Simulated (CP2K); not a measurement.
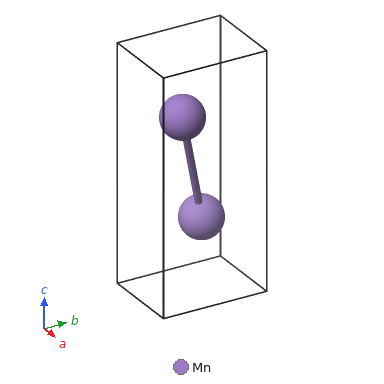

System: Mn, space group P6_3/mmc (No. 194). The picture shows the conventional cell.

The given structure:
```cif
data_structure
_symmetry_space_group_name_H-M 'P 1'
_symmetry_Int_Tables_number 1
_cell_length_a 2.4836
_cell_length_b 2.4836
_cell_length_c 4.0262
_cell_angle_alpha 90.000
_cell_angle_beta 90.000
_cell_angle_gamma 120.000
_cell_volume 21.51
loop_
_atom_site_label
_atom_site_type_symbol
_atom_site_fract_x
_atom_site_fract_y
_atom_site_fract_z
_atom_site_occupancy
Mn1 Mn 0.33333 0.66667 0.25000 1
Mn2 Mn 0.66667 0.33333 0.75000 1
```

How it was computed, with CP2K 2026.2: DFT in Gaussian orbitals with a plane-wave density, collinear spins; energies at scaled volumes of the given cell, shape and fractions fixed, counted from the fit's minimum, third-order Birch-Murnaghan fit. Level: PBEsol, collinear spin.

k mesh 12×12×7; occupations Fermi–Dirac; smearing width 0.05 eV; potentials GTH PBE with UZH TZVP basis (short range sets on d metals); density cutoff 6803 eV; program settings ngrids 4, basis sets Mn TZVP-MOLOPT-SR-GTH-q15, cutoff ry 500 Ry, rel cutoff ry 60 Ry.

Predict the energy and pressure against volume. The volume takes the values 10.11, 10.32, 10.54, 10.75, 10.97, 11.18, 11.40 Å³/atom.

A third-order Birch–Murnaghan fit gives V0 = 10.33 Å³/atom, B0 = 320 GPa and B′ = 4.9. The energy is 5.01 meV/atom at volume 10.11 Å³/atom and 90.67 meV/atom at 11.40 Å³/atom; the lowest computed point is at volume 10.32 Å³/atom (0.02 meV/atom), and no other minimum shows. The pressure falls from 7.27 GPa at volume 10.11 Å³/atom to −24.83 GPa at 11.40 Å³/atom, and changes sign near 10.33 Å³/atom.

```
volume (Å³/atom)  energy (meV/atom)  pressure (GPa)
           10.11               5.01            7.27
           10.32               0.02            0.30
           10.54               3.88           -5.93
           10.75              16.07          -11.46
           10.97              34.86          -16.43
           11.18              59.95          -20.87
           11.40              90.67          -24.83
```

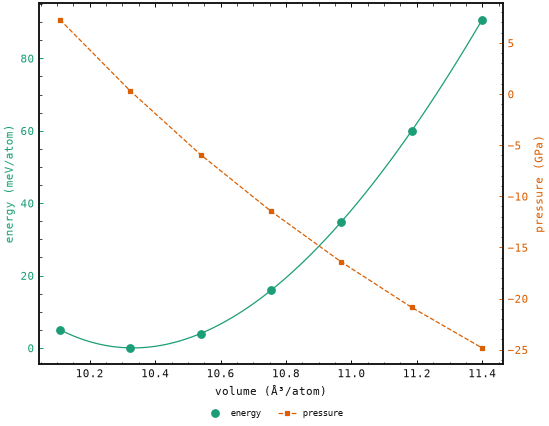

Caveats: shape and atomic fractions are frozen while scaling, which makes layered, chain and framework solids too stiff.

The PBEsol equation of state behind this (2 atoms in its input) took 19 min (wall time) on one thread of Intel Xeon Platinum 8488C (Sapphire Rapids). The host was shared, so the time is rough.
